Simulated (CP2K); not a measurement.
# C2H7N (dimethylamine) at HF/3-21G

What is the vertical singlet–triplet gap of C2H7N (dimethylamine) at HF/3-21G? 

The calculation is run with CP2K 2026.2.

6 further runs of the same task are left out: 3 that didn't finish, 3 set aside as unsound or not needed.

**What was measured.**

NIST CCCBDB quotes, for the gas: dipole moment 1.03 D.

The results are compared with them further down.

## 1. The system as given

C2H7N has 10 atoms, charge 0, and is taken as a singlet. As SMILES, `CNC`. Geometry: relaxed at PBE0-D4/def2-TZVP.

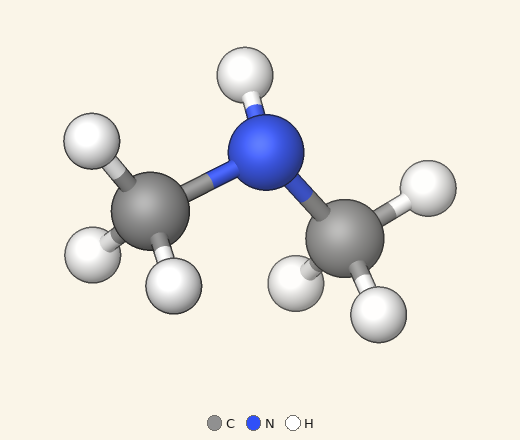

Viewed from a chosen angle; carbon grey, nitrogen blue, hydrogen white.

## 2. A single-point energy at HF/3-21G

File gas.inp:

```
&GLOBAL
   PROJECT_NAME gas
   RUN_TYPE ENERGY
   PRINT_LEVEL MEDIUM
&END GLOBAL

&FORCE_EVAL
   METHOD QS
   &DFT
      BASIS_SET_FILE_NAME ./3_21g.basis
      POTENTIAL_FILE_NAME POTENTIAL
      CHARGE 0
      MULTIPLICITY 1
      &QS
         METHOD GAPW
         EPS_DEFAULT 1.0E-10
      &END QS
      &MGRID
         CUTOFF 280
         REL_CUTOFF 50
         NGRIDS 4
      &END MGRID
      &POISSON
         PERIODIC NONE
         POISSON_SOLVER MULTIPOLE
      &END POISSON
      &SCF
         SCF_GUESS ATOMIC
         EPS_SCF 1.0E-07
         MAX_SCF 150
         ADDED_MOS 10
         &DIAGONALIZATION
            ALGORITHM STANDARD
         &END DIAGONALIZATION
         &MIXING
            METHOD DIRECT_P_MIXING
            ALPHA 0.4
         &END MIXING
      &END SCF
      &XC
         &XC_FUNCTIONAL NONE
         &END XC_FUNCTIONAL
         &HF
            FRACTION 1
            &SCREENING
               EPS_SCHWARZ 1.0E-10
               SCREEN_ON_INITIAL_P F
            &END SCREENING
            &INTERACTION_POTENTIAL
               POTENTIAL_TYPE COULOMB
            &END INTERACTION_POTENTIAL
            &MEMORY
               MAX_MEMORY 1050
            &END MEMORY
         &END HF
      &END XC
      &PRINT
         &MOMENTS
            PERIODIC F
            REFERENCE COM
            MAX_MOMENT 1
         &END MOMENTS
         &MO ON
            ENERGIES T
            OCCUPATION_NUMBERS T
            NDIGITS 6
            &EACH
               QS_SCF 0
            &END EACH
            ADD_LAST NUMERIC
         &END MO
         &LOWDIN ON
         &END LOWDIN
         &HIRSHFELD OFF
         &END HIRSHFELD
         &MO_MOLDEN ON
            NDIGITS 8
         &END MO_MOLDEN
      &END PRINT
   &END DFT
   &SUBSYS
      &CELL
         ABC [angstrom] 10.5 9.6 10.1
         PERIODIC NONE
      &END CELL
      &COORD
         UNIT bohr
         C     -1.6189284     0.7696855    -1.4150269
         N     -0.8690850    -0.3295682     0.9684846
         C      1.7873030    -0.9522330     1.0554120
         H     -3.6105107     1.3048559    -1.3492645
         H     -1.3997201    -0.6326803    -2.9186820
         H     -0.5072025     2.4473843    -1.9632365
         H     -1.3022103     0.8634159     2.3973066
         H      2.1888698    -2.4468174    -0.3157732
         H      2.2816553    -1.6737304     2.9243512
         H      3.0494510     0.6494989     0.6164287
      &END COORD
      &TOPOLOGY
         &CENTER_COORDINATES
         &END CENTER_COORDINATES
      &END TOPOLOGY
      &KIND C
         BASIS_SET 3-21G
         POTENTIAL ALL
         LEBEDEV_GRID 194
         RADIAL_GRID 100
      &END KIND
      &KIND N
         BASIS_SET 3-21G
         POTENTIAL ALL
         LEBEDEV_GRID 194
         RADIAL_GRID 100
      &END KIND
      &KIND H
         BASIS_SET 3-21G
         POTENTIAL ALL
         LEBEDEV_GRID 194
         RADIAL_GRID 100
      &END KIND
   &END SUBSYS
&END FORCE_EVAL
```

The run is started by

```sh
OMP_NUM_THREADS=1 cp2k.psmp -i gas.inp -o gas.out
```

Standard output:

```text
CP2K| version string:                                       CP2K version 2026.2
[...]
 GLOBAL| Method name                                                        CP2K
[...]
 GLOBAL| Run type                                                         ENERGY
[...]
 DFT| Spin restricted Kohn-Sham (RKS) calculation                            RKS
 DFT| Multiplicity                                                             1
[...]
 DFT| Charge                                                                   0
[...]
 QS| Method:                                                                GAPW
[...]
 QS| Density cutoff [a.u.]:                                                140.0
[...]
 QS| Relative density cutoff [a.u.]:                                        25.0
[...]
                             - Atoms:                                         10
[...]
                             - Spherical basis functions:                     41
[...]
 Number of electrons:                                                         26
[...]
     1 P_Mix/Diag. 0.40E+00    0.5     0.48737081      -134.4996936725 -1.34E+02
[...]
    16 DIIS/Diag.  0.66E-07    0.3     0.00000003      -133.4938499593  5.68E-14
  *** SCF run converged in    16 steps ***
[...]
  Overlap energy of the core charge distribution:               0.00000472389937
  Self energy of the core charge distribution:               -115.89838769337275
  Core Hamiltonian energy:                                    -17.85067007654177
  Hartree energy:                                              44.21081350330557
  Exchange-correlation energy:                                  0.00000000000000
  Hartree-Fock Exchange energy:                               -19.40600296930491
[...]
                     Mulliken Population Analysis
 #  Atom  Element  Kind  Atomic population                           Net charge
       1     C        1          6.357766                             -0.357766
       2     N        2          7.720593                             -0.720593
       3     C        1          6.357655                             -0.357655
       4     H        3          0.795695                              0.204305
       5     H        3          0.794843                              0.205157
       6     H        3          0.840363                              0.159637
       7     H        3          0.701868                              0.298132
       8     H        3          0.794842                              0.205158
       9     H        3          0.795892                              0.204108
      10     H        3          0.840483                              0.159517
 # Total charge                             26.000000                 -0.000000
[...]
  Dipole moment [Debye]
    X=  0.6100157E+00 Y=  0.1134722E+01 Z= -0.5266255E-01  Total=      1.2893744
 ENERGY| Total FORCE_EVAL ( QS ) energy [hartree]           -133.493849959321551
[...]
```

It took 5.1 s on 1 thread of Arm Neoverse V1, shared host; peak memory 0.53 GiB.

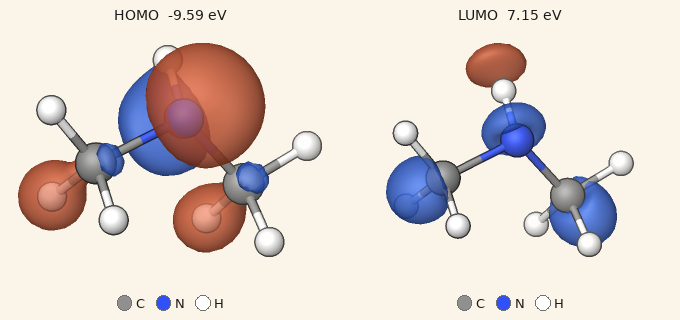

Frontier orbitals of this run, surfaces at ±0.2 Å^-3/2.

## 3. The triplet at the same level

File job.inp:

```
&GLOBAL
   PROJECT job
   RUN_TYPE ENERGY
   PRINT_LEVEL MEDIUM
&END GLOBAL
&FORCE_EVAL
   METHOD QS
   &DFT
      BASIS_SET_FILE_NAME ./3_21g.basis
      POTENTIAL_FILE_NAME POTENTIAL
      MULTIPLICITY 3
      UNRESTRICTED_KOHN_SHAM T
      &QS
         METHOD GAPW
         EPS_DEFAULT 1.0E-10
      &END QS
      &MGRID
         CUTOFF 280
         REL_CUTOFF 50
         NGRIDS 4
      &END MGRID
      &POISSON
         PERIODIC NONE
         POISSON_SOLVER MULTIPOLE
      &END POISSON
      &SCF
         SCF_GUESS ATOMIC
         EPS_SCF 1.0E-06
         MAX_SCF 50
         &OT
            MINIMIZER DIIS
            PRECONDITIONER FULL_ALL
         &END OT
         &OUTER_SCF
            EPS_SCF 1.0E-06
            MAX_SCF 10
         &END OUTER_SCF
      &END SCF
      &XC
         &XC_FUNCTIONAL NONE
         &END XC_FUNCTIONAL
         &HF
            FRACTION 1
            &SCREENING
               EPS_SCHWARZ 1.0E-10
            &END SCREENING
            &MEMORY
               MAX_MEMORY 1050
            &END MEMORY
         &END HF
      &END XC
      &PRINT
         &MOMENTS
            PERIODIC F
            REFERENCE COM
            MAX_MOMENT 1
         &END MOMENTS
         &MO_CUBES
            NLUMO 5
            NHOMO -1
            WRITE_CUBE F
         &END MO_CUBES
         &LOWDIN ON
         &END LOWDIN
         &HIRSHFELD OFF
         &END HIRSHFELD
      &END PRINT
   &END DFT
   &SUBSYS
      &CELL
         ABC 10.5 9.6 10.1
         PERIODIC NONE
      &END CELL
      &COORD
         C      4.541750     5.207150     4.299700
         N      4.938550     4.625450     5.561000
         C      6.344250     4.295950     5.607000
         H      3.487850     5.490350     4.334500
         H      4.657750     4.465050     3.504000
         H      5.130050     6.094950     4.009600
         H      4.709350     5.256750     6.317100
         H      6.556750     3.505050     4.881400
         H      6.605850     3.914150     6.596000
         H      7.012150     5.143550     5.374700
      &END COORD
      &KIND C
         BASIS_SET 3-21G
         POTENTIAL ALL
         LEBEDEV_GRID 194
         RADIAL_GRID 100
      &END KIND
      &KIND N
         BASIS_SET 3-21G
         POTENTIAL ALL
         LEBEDEV_GRID 194
         RADIAL_GRID 100
      &END KIND
      &KIND H
         BASIS_SET 3-21G
         POTENTIAL ALL
         LEBEDEV_GRID 194
         RADIAL_GRID 100
      &END KIND
   &END SUBSYS
&END FORCE_EVAL
```

The run is started by

```sh
OMP_NUM_THREADS=1 cp2k.psmp -i job.inp > job.out 2>&1
```

Standard output, cut to the lines that bear on the results:

```text
CP2K| version string:                                       CP2K version 2026.2
[...]
 GLOBAL| Method name                                                        CP2K
[...]
 GLOBAL| Run type                                                         ENERGY
[...]
 DFT| Spin unrestricted (spin-polarized) Kohn-Sham calculation               UKS
 DFT| Multiplicity                                                             3
[...]
 DFT| Charge                                                                   0
[...]
 QS| Method:                                                                GAPW
[...]
 QS| Density cutoff [a.u.]:                                                140.0
[...]
 QS| Relative density cutoff [a.u.]:                                        25.0
[...]
                             - Atoms:                                         10
[...]
                             - Spherical basis functions:                     41
[...]
 Number of electrons:                                                         14
[...]
     1 OT DIIS     0.15E+00    0.6     0.11720524      -129.3233412445 -1.29E+02
[...]
    46 OT DIIS     0.15E+00    0.4     0.00000076      -133.2299780833 -1.71E-09
  *** SCF run converged in    46 steps ***
[...]
  Overlap energy of the core charge distribution:               0.00000472389816
  Self energy of the core charge distribution:               -115.89838769337275
  Core Hamiltonian energy:                                    -17.73353622367462
  Hartree energy:                                              44.35315232602212
  Exchange-correlation energy:                                  0.00000000000000
  Hartree-Fock Exchange energy:                               -19.36020053824378
[...]
                     Mulliken Population Analysis
 #  Atom  Element  Kind  Atomic population (alpha,beta) Net charge  Spin moment
       1     C        1         3.174126     3.256222    -0.430348    -0.082096
       2     N        2         4.160273     3.100164    -0.260437     1.060110
       3     C        1         3.174119     3.256116    -0.430235    -0.081997
       4     H        3         0.401697     0.365178     0.233125     0.036519
[...]
  Dipole moment [Debye]
    X=  0.1619336E+01 Y= -0.1274717E+01 Z= -0.3127464E+01  Total=      3.7454224
[...]
 HOMO - LUMO gap [eV] :   16.044155
 ENERGY| Total FORCE_EVAL ( QS ) energy [hartree]           -133.229978083335538
[...]
```

It took 21 s on 1 thread of Arm Neoverse V1, shared host; peak memory 0.56 GiB.

## 4. Outcome

Level: HF/3-21G.

| quantity | value |
| --- | --- |
| singlet: total energy | -133.49385 Eh |
| singlet: dipole moment | 1.29 D |
| singlet: HOMO energy | -9.59 eV |
| singlet: LUMO energy | 7.15 eV |
| singlet: HOMO–LUMO gap | 16.75 eV |
| triplet: total energy | -133.22998 Eh |
| triplet: dipole moment | 3.75 D |
| triplet: HOMO energy (highest over α and β) | -0.98 eV |
| triplet: LUMO energy (lowest over α and β) | 1.95 eV |
| triplet: ⟨S²⟩ | 2.011 |
| vertical energy of the triplet above the singlet | 7.180 eV |

At this shape the triplet lies 7.18 eV (166 kcal/mol) above the singlet. At HF/3-21G: The measured dipole moment is 1.03 D (NIST CCCBDB); the computed value is 0.26 D (25 %) too high.
